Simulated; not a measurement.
# The vacancy V_La in LiLaO2 (P2_1/c) at charge +1, part 2 of 3

How does the lattice of LiLaO2 (P2_1/c) respond to V_La at charge +1, and which states lie at the filling edge? The model is a cell of 64 host atoms with 1 La taken out.

Plane-wave PAW DFT, PBEsol and r2SCAN; relaxation and single points of a defect supercell at fixed charge in a uniform background.

So far: The starting structure; Geometry, PBEsol.

### Step 2. Geometry, PBEsol (continued)

Level of this step: plane-wave PAW DFT, PBEsol; relaxation of all atoms of a defect supercell at fixed charge in a uniform background.

The steps of the relaxation:

| step | energy less that of the first step (eV) | largest force component (eV/Å) |
| --- | --- | --- |
| 1 | 0.0000 | 1.2013 |
| 2 | -1.3881 | 0.8788 |
| 3 | -2.0061 | 0.3301 |
| 4 | -2.1196 | 0.1419 |
| 5 | -2.1859 | 0.1713 |
| 6 | -2.2172 | 0.0891 |
| 7 | -2.2357 | 0.0667 |
| 8 | -2.2560 | 0.0570 |
| 9 | -2.2595 | 0.0891 |
| 10 | -2.2702 | 0.0881 |
| 11 | -2.2771 | 0.0509 |
| 12 | -2.2859 | 0.0283 |
| 13 | -2.2862 | 0.0412 |
| 14 | -2.2875 | 0.0139 |
| 15 | -2.2875 | 0.0139 |

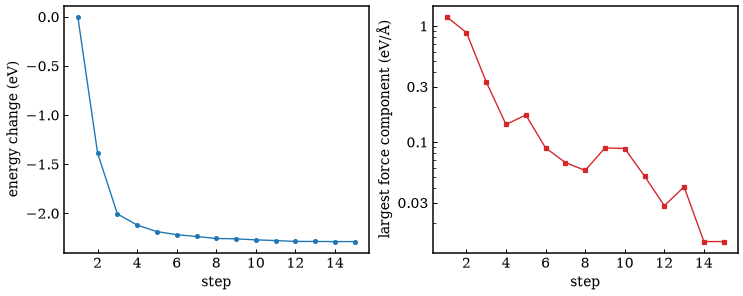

Energy and largest force along the relaxation.

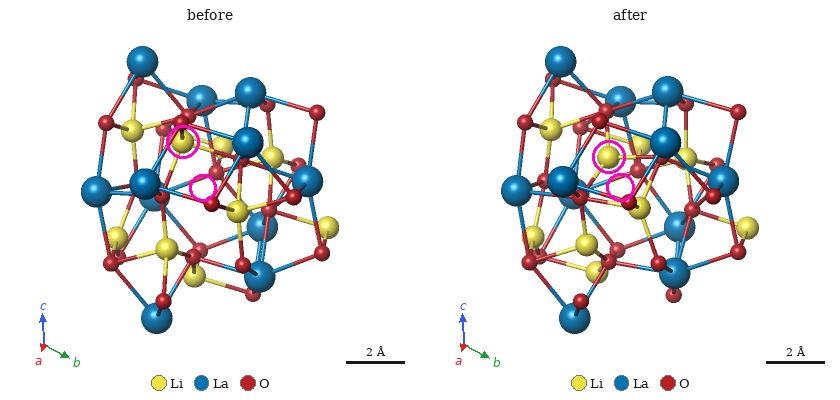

Before and after: the atoms that start within 5 Å of the centre. Li7, which moves most, is ringed if it is among them. A ring with no atom in it marks the empty centre.

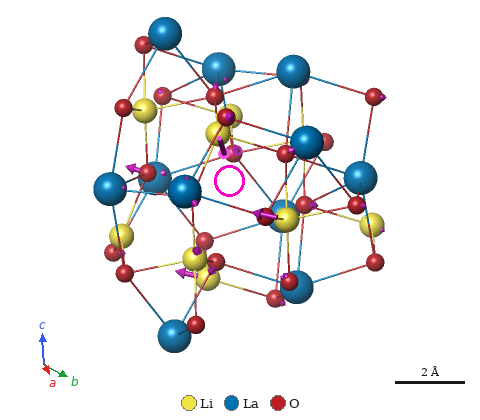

Displacements in the relaxation from the typed sites near the centre, exaggerated, the mean shift taken out; the longest in the cell stands for 1.04 Å. A ring marks the centre wherever it is empty.

The atoms that moved most (Å, from the sites as typed, ahead of the random displacement, the mean shift of all atoms taken out):

| atom | dx | dy | dz | length |
| --- | --- | --- | --- | --- |
| Li7 | 0.351 | -0.982 | 0.006 | 1.043 |
| Li12 | -0.132 | -0.077 | -0.620 | 0.639 |
| Li5 | -0.187 | 0.021 | -0.520 | 0.553 |
| Li4 | 0.118 | 0.074 | 0.440 | 0.461 |
| O48 | -0.109 | 0.032 | -0.363 | 0.381 |
| O33 | 0.266 | -0.156 | -0.052 | 0.313 |
| Li1 | 0.240 | -0.055 | -0.102 | 0.266 |
| O62 | -0.100 | 0.182 | 0.132 | 0.246 |

The largest force component ends at 0.0139 eV/Å, within the tolerance of 0.02 eV/Å. The energy fell by 2.29 eV, counted from the randomly displaced start.

Neighbours of the ideal centre at the end:

| atom | distance (Å) |
| --- | --- |
| Li7 | 1.715 |
| O60 | 2.610 |
| O56 | 2.615 |
| O45 | 2.661 |
| O39 | 2.687 |
| O40 | 2.694 |
| Li1 | 2.707 |
| O33 | 2.786 |
| O48 | 2.826 |

### Step 3. Single point on the relaxed structure

Defect states can disperse in a cell of this size, so the energy is taken again at a 2×2×2 shifted mesh, on the relaxed structure. This run also reports how far each state near the gap is spread, and the spin density at the nuclei.

The sampling is now a 2×2×2 shifted mesh.

qp1_M2.point/input.yaml

```yaml
crystal:
  checkpoint: "../qp1_M2.relax.run"
  host: checkpoint
total_charge: 1
basis:
  ecutwfc: 420
  xc_grid: 2
hamiltonian:
  xc: pbesol
kpoints:
  mp_grid: { grid: [2, 2, 2], shift: [0.5, 0.5, 0.5] }
magnetization:
  spin_polarized: true
  initial_magnetization: 2
  spin_locking: { lock_magnetization: hard }
scf:
  occupations: { method: fermi_dirac, width: 0.01 }
  max_iter: 80
output:
  forces: true
  eigenvalues: true
  charged_corrections:
    epsilon: [4.5, 4.58, 4.51]
    static_epsilon: [[20.94, 0.0, 1.74], [0.0, 19.87, 0.0], [1.74, 0.0, 23.55]]
    defect_position: [0.313469, 0.497877, 0.614032]
  eigenstates: { localisation: true }
  populations: true
  efg: {}
  band_densities: [{ bands: [v1, v1] }, { bands: [c1, c1] }]
  write_density: true
  write_potential: true
  volumetric_format: npy
checkpoint:
  read: "../qp1_M2.relax.run"
  write: "../qp1_M2.point.run"
  compress: false
  write_wavefunctions: false
  write_every: 100000
```

Started as:

```console
$ dft run input.yaml --threads 4 --pin off --max-ram 14131MiB --backend cpu --events-out ev --progress --plain --runs-dir out
```

Numbers of over 12 decimals in the logs are rounded to 6 here.

Log:

```text
[...]
crystal.checkpoint: the structure is that of <dir>, a `relax` run, at its step 15: its result, under pbesol at a charge of 1 e; 63 atoms read, 0 with a starting moment; crystal.structure_sha256 for this input is
La: projections on atomic orbitals take those of the free atom [Kr 4d10] 4f0 5s2 5p6 5d1 6s2, of charge +0.00 (hamiltonian.pseudopotentials.projection_atoms); the dataset's partial waves leave at most 1.9e-5 of an orbital's norm unspanned inside its sphere
La: output.efg is read without spin–orbit coupling, which moves field gradients at and beside such atoms by some per cent and up to a factor of two; PAW files take it under magnetization.noncollinear and magnetization.spin_orbit
[...]
Crystal: 63 atoms, lattice volume = 819.245 Å³
Basis set: ecut = 420 eV, 16015 PW (Γ), exchange–correlation on 150×128×150 points (8 copies of the dense FFT grid, shifted against one another)
Bands: 266, of which v1, the nominal top of the filled ones, is band 202 counted from 1 (201 counted from 0)
Symmetry: 1 space group operations
[...]
k-points: 4 of 8 (time reversal used)
[...]
Starting moments: Σ|m| = 2 μB on 63 of 63 sites; this step starts from the density that it was given
[...]
SCF iter   1: F=—  HF=-113711.666980 eV  |F-HF|=—  |Δ(HF+E_count)|=         —  Δρ=2.21e-3 (↑1.47e-3 ↓2.21e-3)  dr2=4.91e-2  dr2_m=1.30e-2  M=2.000 μB ∫|m|=3.288 μB  β_m=0.30  ethr=1.22e-5  ⟨swp⟩=11.2  Hψ=14628  notcnv=0  defer=10
[...]
spin=Collinear: Kerker preconditioning applied to the charge; magnetization (m = ρ↑ − ρ↓) channel mixes plain (no charge-response kernel on spin).
SCF iter   2: F=—  HF=-113711.664147 eV  |F-HF|=—  |Δ(HF+E_count)|=   2.83e-3  Δρ=1.34e-3 (↑1.01e-3 ↓1.34e-3)  dr2=9.46e-3  dr2_m=6.32e-3  M=2.000 μB ∫|m|=3.269 μB  β_m=0.44  ethr=1.22e-5  ⟨swp⟩=3.4  Hψ=2613  notcnv=0  defer=11
[...]
SCF iter  18: F=-113711.665826 eV  HF=-113711.665826 eV  |F-HF|=6.75e-9  |Δ(HF+E_count)|=   1.53e-9  Δρ=5.45e-7 (↑3.48e-7 ↓5.45e-7)  dr2=9.24e-9  dr2_m=5.85e-10  M=2.000 μB ∫|m|=3.193 μB  ethr=1.18e-11  ⟨swp⟩=7.0  Hψ=9640  notcnv=0
SCF 1 converged in 18 iterations: F = -113711.665826 eV  dr2 = 9.24e-9
[...]
SCF converged after 18 iterations
Stability checked in part: among states of this total moment the steps that led to this state did not find it unstable. No probe was made; neither looks for a lower state of another moment (fixed_total_moment; see scf.lower_state_search)
Magnetization: 2.0000 μB (203.0000 up, 201.0000 down)
Absolute magnetization: 3.2064 μB (∫|ρ↑−ρ↓|, with the PAW one-centre terms)
[...]
Per-site moments (μB) at R_I (Å): [(-0.00010157, 0.749888), (-0.000301562, 0.796959), (-0.000477934, 0.779254), [... 60 left out ...]
Free energy (F): -113711.665826 eV
[...]
Internal energy: -113711.657999 eV  (E = F + TS)
E sigma→0 (E₀):  -113711.661912 eV
Entropy (-TS):   -0.007826 eV (-0.124 meV/atom)
Fermi energy:    7.811371 (↑ 7.803616, ↓ 7.811371) eV
[...]
--- Forces (eV/Å), atoms counted from 1 ---
  atom   1  Li     0.00211013    -0.02872077    -0.00515262
  atom   2  Li     0.00432192     0.00230676    -0.01333083
  [... 4 atoms left out ...]
  atom   7  Li    -0.01321210    -0.00486003    -0.00776914
  [... 25 atoms left out ...]
  atom  33  O     -0.03053539     0.03491528     0.02267481
  [... 5 atoms left out ...]
  atom  39  O     -0.01450573    -0.05130914    -0.05197723
  atom  40  O     -0.02508471     0.02806459     0.02316550
  [... 4 atoms left out ...]
  atom  45  O     -0.03939839     0.02288740    -0.01801934
  [... 2 atoms left out ...]
  atom  48  O      0.01341234     0.03091378     0.00652717
  [... 7 atoms left out ...]
  atom  56  O      0.00467383     0.02749471    -0.00440143
  [... 3 atoms left out ...]
  atom  60  O      0.00951977     0.01961050    -0.00500645
  [... 3 atoms left out ...]
  max |Σ_I F_I| component: 2.87e-5 eV/Å
--- PAW observables at the nuclei: V_zz in 10²¹ V/m², potentials from the cell's mean, atoms counted from 1 ---
  atom   1  Li V_zz =    -0.282490   η = 0.3762   by run symmetry: allowed
            electrostatic potential = -173.704042 V   contact ρ = 93.141848 e/Å³   contact ρ_s (e/Å³): all electrons -0.007778, valence -0.007549
  atom   2  Li V_zz =    -0.185116   η = 0.4310   by run symmetry: allowed
[...]
atom   7  Li V_zz =    +0.330358   η = 0.7744   by run symmetry: allowed
[...]
atom  33  O  V_zz =    +3.976953   η = 0.3737   by run symmetry: allowed
[...]
atom  39  O  V_zz =    -1.275503   η = 0.3072   by run symmetry: allowed
[...]
atom  40  O  V_zz =    +2.274999   η = 0.6152   by run symmetry: allowed
[...]
atom  45  O  V_zz =    +4.973582   η = 0.0128   by run symmetry: allowed
[...]
atom  48  O  V_zz =    -1.471324   η = 0.4320   by run symmetry: allowed
[...]
atom  56  O  V_zz =    -1.847757   η = 0.4049   by run symmetry: allowed
[...]
atom  60  O  V_zz =    -2.951739   η = 0.4715   by run symmetry: allowed
[...]
--- Charged-cell corrections in eV (Makov–Payne, q = +1.000 e, ε = [4.500, 4.580, 4.510] of the electrons, [[20.940, 0.000, 1.740], [0.000, 19.870, 0.000], [1.740, 0.000, 23.550]] with the ions) ---
[...]
F Makov-Payne    = n/a  (the rows are of the electrons' constant alone; dft place-levels tells what screens the charge)
[...]
--- Band table (eV; the first three rows and the last of 8) ---
[...]
[... further k-points left out ...]
--- Löwdin populations: 63 sites ---
  site symbol       q [e]    m [muB]
     0     Li      2.2533    -0.0024
     1     Li      2.2474    -0.0006
  [... 4 atoms left out ...]
     6     Li      2.2308    -0.0008
  [... 25 atoms left out ...]
    32      O      6.6537    -0.1168
  [... 5 atoms left out ...]
    38      O      6.6623     0.1034
    39      O      6.6423    -0.0454
  [... 4 atoms left out ...]
    44      O      6.6321     0.2457
  [... 2 atoms left out ...]
    47      O      6.7741     0.0923
  [... 7 atoms left out ...]
    55      O      6.8121     0.0605
  [... 3 atoms left out ...]
    59      O      6.6752     0.2875
  [... 3 atoms left out ...]
  spilling = 0.004325 (of n_electrons = 404.000000)
--- Band densities, each state counted as filled ---
  window                                       electrons  max residual (eV)  cut levels
  bands: [v1, v1]                    1.000000 + 1.000000             2.2e-7           0
  bands: [c1, c1]                    1.000000 + 1.000000             3.5e-5           0
```

Run time: 4.2 min. Hardware: 4 threads of Arm Neoverse V1, shared host; peak memory 4.6 GiB.

Under PBEsol at a 2×2×2 shifted mesh the largest force component on this structure is 0.10 eV/Å, so it isn't at rest in these settings.

From eigenstates.tsv, first k-point; energies on the run's zero. The participation number counts the atoms that a state is spread over, of 63; bands count from 0.

```
spin  band  energy (eV)  occupation  participation  largest share on  share
down   195        7.635        1.00           31.1               O62   0.07
down   196        7.647        1.00           29.6               O50   0.08
down   197        7.671        1.00           27.2               O38   0.09
down   198        7.725        1.00           22.8               O48   0.13
down   199        7.762        0.99           32.0               O48   0.06
down   200        7.774        0.98           28.2               O60   0.11
down   201        7.846        0.03           23.8               O60   0.11
down   202        7.900        0.00           23.8               O45   0.13
down   203        7.947        0.00           22.8               O60   0.10
down   204       12.120        0.00           32.1              La17   0.08
down   205       12.179        0.00           35.4              La19   0.06
  up   197        7.568        1.00           30.2               O55   0.06
  up   198        7.626        1.00           31.5               O63   0.05
  up   199        7.663        1.00           27.4               O49   0.08
  up   200        7.675        1.00           30.3               O52   0.07
  up   201        7.684        1.00           25.3               O48   0.09
  up   202        7.732        1.00           33.2               O41   0.05
  up   203        7.900        0.00           12.4               O61   0.18
  up   204       12.114        0.00           32.1              La17   0.08
  up   205       12.176        0.00           35.4              La29   0.06
  up   206       12.230        0.00           33.6              La26   0.07
  up   207       12.273        0.00           30.0              La30   0.08
```

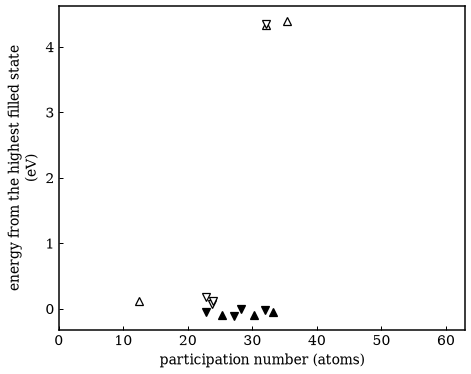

States next to the filling edge at the first k-point: energy against spread. Filled marks are occupied, open marks empty; triangles up and down are the spins.

Löwdin populations of the atoms near the centre, and their excess over far atoms of the same element, which can also hold differences between inequivalent host sites (the log counts sites from 0):

```
atom  distance from the centre (Å)  electrons  excess
 Li7                          1.71      2.231  -0.027
 O60                          2.61      6.675   0.030
 O56                          2.62      6.812   0.167
 O45                          2.66      6.632  -0.013
 O39                          2.69      6.662   0.017
 O40                          2.69      6.642  -0.003
 Li1                          2.71      2.253  -0.004
 O33                          2.79      6.654   0.009
```

The largest moments in the atoms' spheres: O60 0.23, O45 0.21, O61 -0.16, O43 0.15, O50 0.12, O32 0.11 μB.

Contact couplings A = (2/3) μ0 ge μB gN μN ρs / (2S h), for each element's most abundant magnetic isotope:

| atom | isotope | distance from the centre (Å) | contact spin density (e/Å³) | A (MHz) |
| --- | --- | --- | --- | --- |
| La26 | 139La | 3.85 | -0.285 | -13.4 |
| La20 | 139La | 4.81 | -0.165 | -7.8 |
| La19 | 139La | 5.80 | -0.126 | -6.0 |
| La24 | 139La | 3.78 | -0.114 | -5.4 |
| La31 | 139La | 4.90 | -0.110 | -5.2 |
| La28 | 139La | 4.90 | 0.0915 | 4.3 |
| O60 | 17O | 2.61 | 0.0875 | -3.9 |
| O45 | 17O | 2.66 | 0.0801 | -3.6 |
| O61 | 17O | 4.79 | -0.0744 | 3.3 |
| O43 | 17O | 5.06 | 0.0640 | -2.9 |

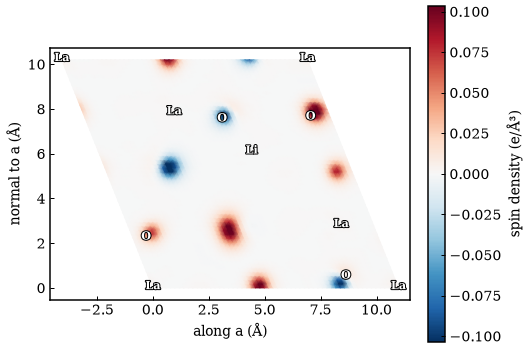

Spin density in the ac plane at fractional y = 0.498, through the centre, with atoms of Li and La and O within 0.45 Å of it.

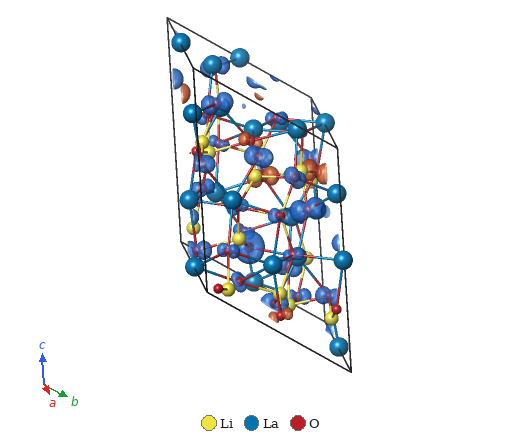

Surfaces of spin density = ±0.044 e/Å³, which hold about 50 % of the integral of its size. The two colours are the two signs. Bonds to atoms that aren't drawn are left out.

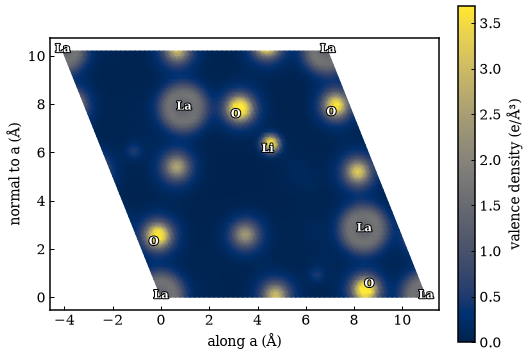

Valence density in the ac plane at fractional y = 0.498, through the centre, with atoms of Li and La and O within 0.45 Å of it. It is the smooth field of the valence electrons, not physical close to the nuclei.

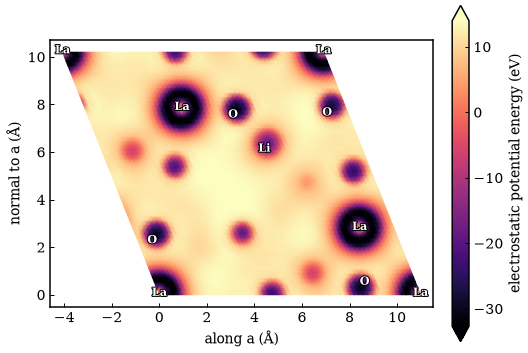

Electrostatic potential energy in the ac plane at fractional y = 0.498, through the centre, with atoms of Li and La and O within 0.45 Å of it. With pseudopotentials it is smooth inside the atoms' cores, unlike the true potential.

(Part 2 of 3 ends here.)

[Logs are printed without paths, hosts, clocks, repeated set-up lines and the standing remarks that a program may print on its own settings, such as how far it seeks lower states.]

[Hosts, paths, dates, database ids (printed as entryN), source tags and the programs' standing remarks are cut or masked in the printed files.]

[A defect's name tells the site on which it was built; relaxed atoms can leave that site.]

[For some hosts the program warned that the k-mesh of the response run may be too coarse for force constants and the static dielectric constant; such warnings are not shown here.]
